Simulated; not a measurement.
# Run report: Ti, geometry relaxation (part 1 of 2)

- system: Ti (slab, 9 atoms in the cell)
- method: DFT PBE+D3(BJ), scalar-relativistic, plane waves, PAW, PAW set soft_1, no spin polarisation

The structure derives from a Materials Project entry. The input holds or restrains some coordinates. Forces given for the steps count only the free coordinates. Figures and captions count atoms from 1; the log counts them from 0 in places.

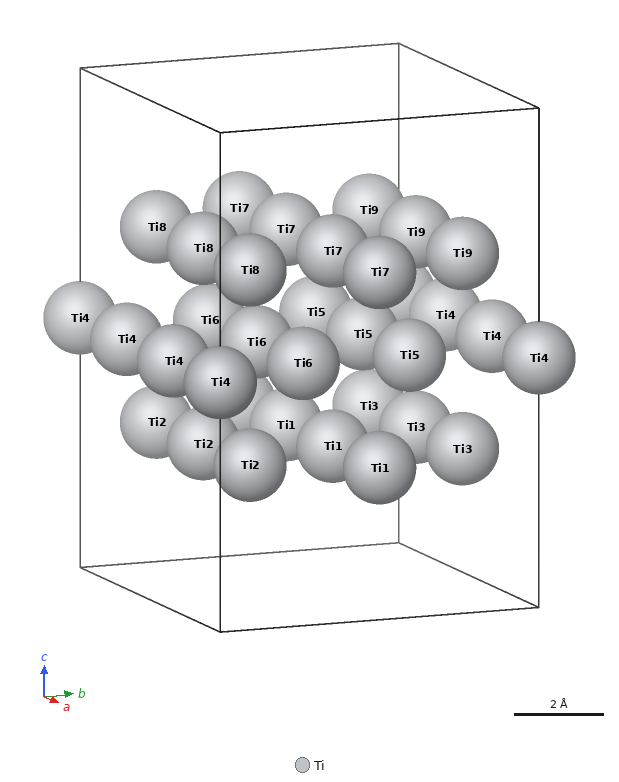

Figure 1. The structure as given in the input (spheres-only view of the 3 × 1 repeat of the cell, with the vacuum cut short, seen slightly off an axis; atoms are numbered from 1 in the order of the input). An atom can appear more than once, as a periodic image.

Input file:
```yaml
crystal:
  lattice:
    - [2.7853483024, 0.0, 0.0]
    - [0.0, 7.7847098564, 0.0]
    - [0.0, 0.0, 18.4945043311]
  atoms:
    - { symbol: Ti, position: [0.0, 0.5, 0.3784908141] }
    - { symbol: Ti, position: [0.5, 0.1666666667, 0.3784908141] }
    - { symbol: Ti, position: [0.5, 0.8333333333, 0.3784908141] }
    - { symbol: Ti, position: [0.0, 0.0, 0.5] }
    - { symbol: Ti, position: [0.5, 0.6666666667, 0.5] }
    - { symbol: Ti, position: [0.5, 0.3333333333, 0.5] }
    - { symbol: Ti, position: [0.0, 0.5, 0.6215091859] }
    - { symbol: Ti, position: [0.5, 0.1666666667, 0.6215091859] }
    - { symbol: Ti, position: [0.5, 0.8333333333, 0.6215091859] }
basis:
  ecutwfc: 420
kpoints:
  mp_grid: { grid: [10, 4, 1] }
hamiltonian:
  xc: pbe
  pseudopotentials: { kind: paw, paw: { folder: soft_1 } }
  dispersion: d3bj
scf:
  occupations: { method: gaussian, width: 0.1 }
output:
  forces: true
  eigenvalues: true
relax:
  adjacent_minimum: "off"
  f_tol: 0.03
  max_steps: 50
  constraints: [{ sites: [0, 1, 2] }]
efield:
  axis: 3
  dipole_correction: true
  ramp_width: 0.04
```

Launch command:
```bash
dft run input.yaml --threads 4 --pin off --max-ram 12288MiB --backend cpu --events-out ev --progress --plain --runs-dir out
```

Output:
```
Engine: dft, aarch64-unknown-linux-gnu
Pseudopotentials: kind: paw
Pseudopotential: Ti, paw, valence charge 12, recommended cutoff 420 eV (normal), [file]
Functional definition: PBE
  parameter kappa = 0.804
  parameter beta = 0.06672455060314922
  exchange = pbe_x(kappa = kappa, mu = beta*pi^2/3)
  correlation = pbe_c(beta = beta)
Crystal: 9 atoms, lattice volume = 401.019 Å³
Basis set: ecut = 420 eV, 7839 PW (Γ), exchange–correlation on 40×108×250 points (8 copies of the dense FFT grid, shifted against one another)
Bands: 65, of which v1, the nominal top of the filled ones, is band 54 counted from 1 (53 counted from 0)
Symmetry: 4 space group operations
k-points: 18 of 40
Non-local potential: Ti, projectors of the file, l = 0: 3, l = 1: 2, l = 2: 3, l = 3: 1
PAW form: soft (Blöchl's): semilocal exchange-correlation on the pseudo side does not see the compensation charge
PAW one-centre angular grid: Ti, 590 points (default); XC on 64 Gauss nodes
Initial density: superposition of atomic densities (neutral atoms: chi_scale 0, normalization atom)
Initial wavefunctions: pseudopotential atomic-orbital guess
Functional: x = pbe(κ = 0.804, μ = 0.2195149727645171), c = pbe(β = 0.06672455060314922)
SCF iter   1: F=—  HF=-22504.641258 eV  |F-HF|=—  |Δ(HF+E_count)|=         —  Δρ=5.87e-2  dr2=1.16e2  ethr=3.10e-3  p=0.000 e·Å  D=3.67e-14 V/Å  ΔV_dip=-0.00 eV  dr2_dipole=1.46e-9  V_vac-E_F(+/−)=8.10/8.10 eV  ⟨swp⟩=10.1  Hψ=5608  notcnv=0
efield: sawtooth ramp at fractional position 0.9800 (placed from the atoms, in the widest stretch of the axis that holds none; the zero of the levels goes with the place), width 0.0400; the density the first Hamiltonian is built on has a dipole p = 0.000 e·Å; the dipole correction subtracts the counter field D = 3.67e-14 V/Å, which shifts the + side's vacuum level by -0.00 eV against the − side's; the planar-averaged density in the ramp window peaks in size at 1.7e-6 e/Å³
preconditioner: auto → LDOS  [metal: Δε(μ)=0.005 eV  Ē_g=2.731 eV  σ=0.100 eV  W_gap=0.03  n_scr=56 (ndim 8)  ℏωp=11.1 eV  f_vac=0.513  D(μ)=17.56/eV (n_scr^D=156)  β→1.0]
SCF iter   2: F=—  HF=-22497.474825 eV  |F-HF|=—  |Δ(HF+E_count)|=    7.17e0  Δρ=4.01e-2  dr2=3.95e1  ethr=3.10e-3  p=0.000 e·Å  D=1.93e-4 V/Å  ΔV_dip=-0.00 eV  dr2_dipole=2.64e-5  V_vac-E_F(+/−)=2.81/2.81 eV  ⟨swp⟩=5.4  Hψ=3645  notcnv=0  defer=29
SCF iter   3: F=—  HF=-22495.233754 eV  |F-HF|=—  |Δ(HF+E_count)|=    2.24e0  Δρ=1.04e-2  dr2=3.01e0  ethr=3.10e-3  p=0.000 e·Å  D=6.09e-5 V/Å  ΔV_dip=-0.00 eV  dr2_dipole=2.04e-6  V_vac-E_F(+/−)=5.21/5.21 eV  ⟨swp⟩=4.3  Hψ=2870  notcnv=0  defer=31
SCF iter   4: F=—  HF=-22495.012001 eV  |F-HF|=—  |Δ(HF+E_count)|=   2.22e-1  Δρ=4.19e-3  dr2=1.81e-1  ethr=2.79e-3  p=0.000 e·Å  D=3.21e-5 V/Å  ΔV_dip=-0.00 eV  dr2_dipole=8.70e-8  V_vac-E_F(+/−)=4.62/4.62 eV  ⟨swp⟩=3.0  Hψ=1601  notcnv=0  defer=25
SCF iter   5: F=—  HF=-22495.023181 eV  |F-HF|=—  |Δ(HF+E_count)|=   1.12e-2  Δρ=1.69e-3  dr2=5.19e-2  ethr=1.67e-4  p=0.000 e·Å  D=1.58e-5 V/Å  ΔV_dip=-0.00 eV  dr2_dipole=3.04e-12  V_vac-E_F(+/−)=4.41/4.41 eV  ⟨swp⟩=3.2  Hψ=1872  notcnv=0  defer=25
SCF iter   6: F=—  HF=-22495.021540 eV  |F-HF|=—  |Δ(HF+E_count)|=   1.64e-3  Δρ=5.81e-4  dr2=4.08e-3  ethr=4.80e-5  p=0.000 e·Å  D=1.09e-5 V/Å  ΔV_dip=-0.00 eV  dr2_dipole=2.48e-9  V_vac-E_F(+/−)=4.44/4.44 eV  ⟨swp⟩=2.0  Hψ=1426  notcnv=0  defer=25
SCF iter   7: F=—  HF=-22495.021529 eV  |F-HF|=—  |Δ(HF+E_count)|=   1.07e-5  Δρ=2.45e-4  dr2=3.91e-4  ethr=3.78e-6  p=0.000 e·Å  D=5.67e-6 V/Å  ΔV_dip=-0.00 eV  dr2_dipole=2.89e-11  V_vac-E_F(+/−)=4.44/4.44 eV  ⟨swp⟩=2.4  Hψ=1588  notcnv=0  defer=25
SCF iter   8: F=—  HF=-22495.021697 eV  |F-HF|=—  |Δ(HF+E_count)|=   1.68e-4  Δρ=1.13e-4  dr2=1.25e-4  ethr=3.62e-7  p=0.000 e·Å  D=2.91e-6 V/Å  ΔV_dip=-0.00 eV  dr2_dipole=1.25e-10  V_vac-E_F(+/−)=4.43/4.43 eV  ⟨swp⟩=2.2  Hψ=1503  notcnv=0  defer=25
SCF iter   9: F=—  HF=-22495.021730 eV  |F-HF|=—  |Δ(HF+E_count)|=   3.28e-5  Δρ=6.80e-5  dr2=3.96e-5  ethr=1.16e-7  p=0.000 e·Å  D=1.06e-6 V/Å  ΔV_dip=-0.00 eV  dr2_dipole=2.34e-14  V_vac-E_F(+/−)=4.42/4.42 eV  ⟨swp⟩=2.2  Hψ=1464  notcnv=0  defer=25
SCF iter  10: F=-22495.021734 eV  HF=-22495.021734 eV  |F-HF|=3.52e-7  |Δ(HF+E_count)|=   3.43e-6  Δρ=1.56e-5  dr2=2.06e-6  ethr=2.08e-8  p=0.000 e·Å  D=3.88e-7 V/Å  ΔV_dip=-0.00 eV  dr2_dipole=3.09e-13  V_vac-E_F(+/−)=4.41/4.41 eV  ⟨swp⟩=17.8  Hψ=5200  notcnv=0
SCF 1 converged in 10 iterations: F = -22495.021734 eV  dr2 = 2.06e-6
  greatest PAW one-centre occupation: 0.999 electrons in one spin orbital (limit 2), on the Ti atom at site 3 (counted from 0), in its partial waves of l = 0
relax step   1: F+E_penalty+E_count = -22495.02173388 eV  Δ(F+E_penalty+E_count) = +0.000e0 eV  max|allowed force component| = 2.626e-1 eV/Å  Δτ_max = 0.0000 Å  (10 SCF iters, dr2 threshold 2.25e-5 eV, accepted)
Initial density: handed on by an earlier stage of this run
Initial wavefunctions: those handed on with the density
SCF iter   1: F=—  HF=-22495.228532 eV  |F-HF|=—  |Δ(HF+E_count)|=         —  Δρ=1.42e-2  dr2=8.55e0  ethr=3.10e-3  p=0.000 e·Å  D=4.28e-7 V/Å  ΔV_dip=-0.00 eV  dr2_dipole=2.90e0  V_vac-E_F(+/−)=4.43/4.43 eV  ⟨swp⟩=4.9  Hψ=2650  notcnv=1  defer=5
efield: sawtooth ramp at fractional position 0.9800 (handed on by an earlier solve), width 0.0400; the density the first Hamiltonian is built on has a dipole p = 0.000 e·Å; the dipole correction subtracts the counter field D = 4.28e-7 V/Å, which shifts the + side's vacuum level by -0.00 eV against the − side's; the planar-averaged density in the ramp window peaks in size at 5.2e-6 e/Å³
preconditioner: auto → LDOS  [metal: Δε(μ)=0.025 eV  Ē_g=2.190 eV  σ=0.100 eV  W_gap=0.14  n_scr=56 (ndim 8)  ℏωp=11.1 eV  f_vac=0.537  D(μ)=17.14/eV (n_scr^D=148)  β→1.0]
SCF iter   2: F=—  HF=-22495.066805 eV  |F-HF|=—  |Δ(HF+E_count)|=   1.62e-1  Δρ=6.38e-3  dr2=7.09e-1  ethr=3.10e-3  p=0.031 e·Å  D=1.38e-2 V/Å  ΔV_dip=-0.25 eV  dr2_dipole=1.26e-1  V_vac-E_F(+/−)=4.19/4.44 eV  ⟨swp⟩=2.0  Hψ=1527  notcnv=0  defer=27
SCF iter   3: F=—  HF=-22495.046643 eV  |F-HF|=—  |Δ(HF+E_count)|=   2.02e-2  Δρ=2.50e-3  dr2=9.14e-2  ethr=6.57e-4  p=0.014 e·Å  D=6.35e-3 V/Å  ΔV_dip=-0.12 eV  dr2_dipole=1.76e-4  V_vac-E_F(+/−)=4.31/4.43 eV  ⟨swp⟩=2.1  Hψ=1627  notcnv=0  defer=28
SCF iter   4: F=—  HF=-22495.041179 eV  |F-HF|=—  |Δ(HF+E_count)|=   5.46e-3  Δρ=8.26e-4  dr2=6.85e-3  ethr=8.47e-5  p=0.011 e·Å  D=5.02e-3 V/Å  ΔV_dip=-0.09 eV  dr2_dipole=6.32e-4  V_vac-E_F(+/−)=4.33/4.42 eV  ⟨swp⟩=2.4  Hψ=1533  notcnv=0  defer=27
SCF iter   5: F=—  HF=-22495.041092 eV  |F-HF|=—  |Δ(HF+E_count)|=   8.78e-5  Δρ=4.25e-4  dr2=1.88e-3  ethr=6.34e-6  p=0.006 e·Å  D=2.91e-3 V/Å  ΔV_dip=-0.05 eV  dr2_dipole=5.16e-5  V_vac-E_F(+/−)=4.36/4.41 eV  ⟨swp⟩=3.1  Hψ=1671  notcnv=0  defer=27
SCF iter   6: F=—  HF=-22495.040970 eV  |F-HF|=—  |Δ(HF+E_count)|=   1.21e-4  Δρ=1.67e-4  dr2=3.24e-4  ethr=1.75e-6  p=0.003 e·Å  D=1.44e-3 V/Å  ΔV_dip=-0.03 eV  dr2_dipole=1.27e-6  V_vac-E_F(+/−)=4.38/4.41 eV  ⟨swp⟩=2.0  Hψ=1434  notcnv=0  defer=27
SCF iter   7: F=—  HF=-22495.040993 eV  |F-HF|=—  |Δ(HF+E_count)|=   2.32e-5  Δρ=8.51e-5  dr2=9.11e-5  ethr=3.00e-7  p=0.001 e·Å  D=2.88e-4 V/Å  ΔV_dip=-0.01 eV  dr2_dipole=3.25e-6  V_vac-E_F(+/−)=4.40/4.41 eV  ⟨swp⟩=2.1  Hψ=1483  notcnv=0  defer=27
SCF iter   8: F=—  HF=-22495.041000 eV  |F-HF|=—  |Δ(HF+E_count)|=   6.20e-6  Δρ=2.81e-5  dr2=8.30e-6  ethr=8.44e-8  p=-0.001 e·Å  D=-2.79e-4 V/Å  ΔV_dip=0.01 eV  dr2_dipole=5.87e-8  V_vac-E_F(+/−)=4.41/4.41 eV  ⟨swp⟩=2.0  Hψ=1422  notcnv=0  defer=27
SCF iter   9: F=-22495.041002 eV  HF=-22495.041002 eV  |F-HF|=1.54e-7  |Δ(HF+E_count)|=   2.36e-6  Δρ=8.96e-6  dr2=5.90e-7  ethr=3.99e-9  p=-0.001 e·Å  D=-4.30e-4 V/Å  ΔV_dip=0.01 eV  dr2_dipole=6.57e-9  V_vac-E_F(+/−)=4.41/4.41 eV  ⟨swp⟩=14.6  Hψ=4944  notcnv=0
SCF 2 converged in 9 iterations: F = -22495.041002 eV  dr2 = 5.90e-7
relax step   2: F+E_penalty+E_count = -22495.04100209 eV  Δ(F+E_penalty+E_count) = -1.927e-2 eV  max|allowed force component| = 2.411e-1 eV/Å  Δτ_max = 0.1949 Å  (9 SCF iters, dr2 threshold 4.31e-6 eV, accepted)
iter 1 solved again at ethr=3.92e-4 eV; its pass at ethr=3.10e-3 eV (dr2=4.23e-1 eV) is discarded
SCF iter   1: F=—  HF=-22495.066049 eV  |F-HF|=—  |Δ(HF+E_count)|=         —  Δρ=3.87e-3  dr2=4.93e-1  ethr=3.92e-4  p=-0.001 e·Å  D=-4.30e-4 V/Å  ΔV_dip=0.01 eV  dr2_dipole=1.26e-1  V_vac-E_F(+/−)=4.41/4.41 eV  ⟨swp⟩=1.1  Hψ=3224  notcnv=0  defer=27
efield: sawtooth ramp at fractional position 0.9800 (handed on by an earlier solve), width 0.0400; the density the first Hamiltonian is built on has a dipole p = -0.001 e·Å; the dipole correction subtracts the counter field D = -4.30e-4 V/Å, which shifts the + side's vacuum level by +0.01 eV against the − side's; the planar-averaged density in the ramp window peaks in size at 4.8e-6 e/Å³
eigensolver tolerance schedule calibrated: the retry pair's looser diagonalisation under-reported the residual by θ = 0.14 (0.16/decade); ethr = c·dr2/N_el runs at the constant in force after the calibration composes with the one it found (an armed cap, an earlier calibration), c = 4.0e-2
preconditioner: auto → LDOS  [metal: Δε(μ)=0.045 eV  Ē_g=2.146 eV  σ=0.100 eV  W_gap=0.25  n_scr=56 (ndim 8)  ℏωp=11.1 eV  f_vac=0.532  D(μ)=15.54/eV (n_scr^D=130)  β→1.0]
SCF iter   2: F=—  HF=-22495.061163 eV  |F-HF|=—  |Δ(HF+E_count)|=   4.89e-3  Δρ=3.56e-3  dr2=2.18e-1  ethr=1.82e-4  p=-0.006 e·Å  D=-2.80e-3 V/Å  ΔV_dip=0.05 eV  dr2_dipole=3.02e-4  V_vac-E_F(+/−)=4.46/4.41 eV  ⟨swp⟩=2.2  Hψ=1620  notcnv=0  defer=27
SCF iter   3: F=—  HF=-22495.050278 eV  |F-HF|=—  |Δ(HF+E_count)|=   1.09e-2  Δρ=5.40e-4  dr2=4.01e-3  ethr=8.03e-5  p=-0.004 e·Å  D=-1.93e-3 V/Å  ΔV_dip=0.04 eV  dr2_dipole=7.22e-4  V_vac-E_F(+/−)=4.44/4.41 eV  ⟨swp⟩=2.3  Hψ=1462  notcnv=0  defer=27
SCF iter   4: F=—  HF=-22495.050217 eV  |F-HF|=—  |Δ(HF+E_count)|=   6.12e-5  Δρ=3.75e-4  dr2=1.32e-3  ethr=1.48e-6  p=-0.003 e·Å  D=-1.41e-3 V/Å  ΔV_dip=0.03 eV  dr2_dipole=9.64e-6  V_vac-E_F(+/−)=4.43/4.41 eV  ⟨swp⟩=3.2  Hψ=1953  notcnv=0  defer=27
SCF iter   5: F=—  HF=-22495.050120 eV  |F-HF|=—  |Δ(HF+E_count)|=   9.70e-5  Δρ=7.92e-5  dr2=6.08e-5  ethr=4.87e-7  p=-0.003 e·Å  D=-1.21e-3 V/Å  ΔV_dip=0.02 eV  dr2_dipole=1.81e-6  V_vac-E_F(+/−)=4.43/4.41 eV  ⟨swp⟩=2.0  Hψ=1473  notcnv=0  defer=27
SCF iter   6: F=—  HF=-22495.050135 eV  |F-HF|=—  |Δ(HF+E_count)|=   1.50e-5  Δρ=4.31e-5  dr2=2.25e-5  ethr=2.24e-8  p=-0.002 e·Å  D=-8.61e-4 V/Å  ΔV_dip=0.02 eV  dr2_dipole=2.90e-7  V_vac-E_F(+/−)=4.42/4.41 eV  ⟨swp⟩=2.9  Hψ=2000  notcnv=0  defer=27
SCF iter   7: F=-22495.050136 eV  HF=-22495.050137 eV  |F-HF|=1.26e-6  |Δ(HF+E_count)|=   2.08e-6  Δρ=1.62e-5  dr2=2.79e-6  ethr=1.34e-9  p=-0.001 e·Å  D=-6.67e-4 V/Å  ΔV_dip=0.01 eV  dr2_dipole=3.26e-8  V_vac-E_F(+/−)=4.42/4.41 eV  ⟨swp⟩=11.7  Hψ=5378  notcnv=0
SCF 3 converged in 7 iterations: F = -22495.050136 eV  dr2 = 2.79e-6
relax step   3: F+E_penalty+E_count = -22495.05013599 eV  Δ(F+E_penalty+E_count) = -9.134e-3 eV  max|allowed force component| = 5.747e-2 eV/Å  Δτ_max = 0.0604 Å  (7 SCF iters, dr2 threshold 3.63e-6 eV, accepted)
SCF iter   1: F=—  HF=-22495.051059 eV  |F-HF|=—  |Δ(HF+E_count)|=         —  Δρ=6.21e-4  dr2=1.17e-2  ethr=5.51e-5  p=-0.001 e·Å  D=-6.67e-4 V/Å  ΔV_dip=0.01 eV  dr2_dipole=2.51e-3  V_vac-E_F(+/−)=4.42/4.41 eV  ⟨swp⟩=1.7  Hψ=1576  notcnv=0
efield: sawtooth ramp at fractional position 0.9800 (handed on by an earlier solve), width 0.0400; the density the first Hamiltonian is built on has a dipole p = -0.001 e·Å; the dipole correction subtracts the counter field D = -6.67e-4 V/Å, which shifts the + side's vacuum level by +0.01 eV against the − side's; the planar-averaged density in the ramp window peaks in size at 4.7e-6 e/Å³
preconditioner: auto → LDOS  [metal: Δε(μ)=0.048 eV  Ē_g=2.150 eV  σ=0.100 eV  W_gap=0.26  n_scr=56 (ndim 8)  ℏωp=11.1 eV  f_vac=0.533  D(μ)=15.61/eV (n_scr^D=130)  β→1.0]
SCF iter   2: F=—  HF=-22495.050876 eV  |F-HF|=—  |Δ(HF+E_count)|=   1.83e-4  Δρ=4.27e-4  dr2=3.25e-3  ethr=1.08e-5  p=-0.001 e·Å  D=-5.68e-4 V/Å  ΔV_dip=0.01 eV  dr2_dipole=2.86e-6  V_vac-E_F(+/−)=4.42/4.41 eV  ⟨swp⟩=1.8  Hψ=1453  notcnv=0
SCF iter   3: F=—  HF=-22495.050673 eV  |F-HF|=—  |Δ(HF+E_count)|=   2.02e-4  Δρ=8.74e-5  dr2=8.30e-5  ethr=3.01e-6  p=-0.001 e·Å  D=-5.39e-4 V/Å  ΔV_dip=0.01 eV  dr2_dipole=9.68e-6  V_vac-E_F(+/−)=4.42/4.41 eV  ⟨swp⟩=2.0  Hψ=1421  notcnv=0
SCF iter   4: F=—  HF=-22495.050512 eV  |F-HF|=—  |Δ(HF+E_count)|=   1.62e-4  Δρ=4.71e-5  dr2=2.32e-5  ethr=7.68e-8  p=-0.001 e·Å  D=-5.38e-4 V/Å  ΔV_dip=0.01 eV  dr2_dipole=1.37e-6  V_vac-E_F(+/−)=4.42/4.41 eV  ⟨swp⟩=2.9  Hψ=1569  notcnv=0
SCF iter   5: F=—  HF=-22495.050512 eV  |F-HF|=—  |Δ(HF+E_count)|=   6.80e-7  Δρ=1.32e-5  dr2=9.50e-7  ethr=2.15e-8  p=-0.001 e·Å  D=-5.50e-4 V/Å  ΔV_dip=0.01 eV  dr2_dipole=3.47e-9  V_vac-E_F(+/−)=4.42/4.41 eV  ⟨swp⟩=2.0  Hψ=1398  notcnv=0
SCF iter   6: F=—  HF=-22495.050513 eV  |F-HF|=—  |Δ(HF+E_count)|=   5.35e-7  Δρ=5.95e-6  dr2=2.89e-7  ethr=9.26e-11  p=-0.001 e·Å  D=-5.63e-4 V/Å  ΔV_dip=0.01 eV  dr2_dipole=3.76e-9  V_vac-E_F(+/−)=4.42/4.41 eV  ⟨swp⟩=11.6  Hψ=5220  notcnv=0
SCF iter   7: F=-22495.050513 eV  HF=-22495.050513 eV  |F-HF|=7.25e-9  |Δ(HF+E_count)|=   8.74e-8  Δρ=1.50e-6  dr2=1.30e-8  ethr=9.26e-11  p=-0.001 e·Å  D=-5.74e-4 V/Å  ΔV_dip=0.01 eV  dr2_dipole=1.59e-10  V_vac-E_F(+/−)=4.42/4.41 eV  ⟨swp⟩=5.1  Hψ=3591  notcnv=0
SCF 4 converged in 7 iterations: F = -22495.050513 eV  dr2 = 1.30e-8
relax step   4: F+E_penalty+E_count = -22495.05051290 eV  Δ(F+E_penalty+E_count) = -3.769e-4 eV  max|allowed force component| = 7.195e-3 eV/Å  Δτ_max = 0.0051 Å  (7 SCF iters, accepted)
```

Timing: the PBE+D3(BJ) relaxation behind this (9 atoms in its input) took 59 s on 4 threads of Arm Neoverse V1, with a peak memory of 1 GiB. The host was shared, so the time is rough. The program was a development build.
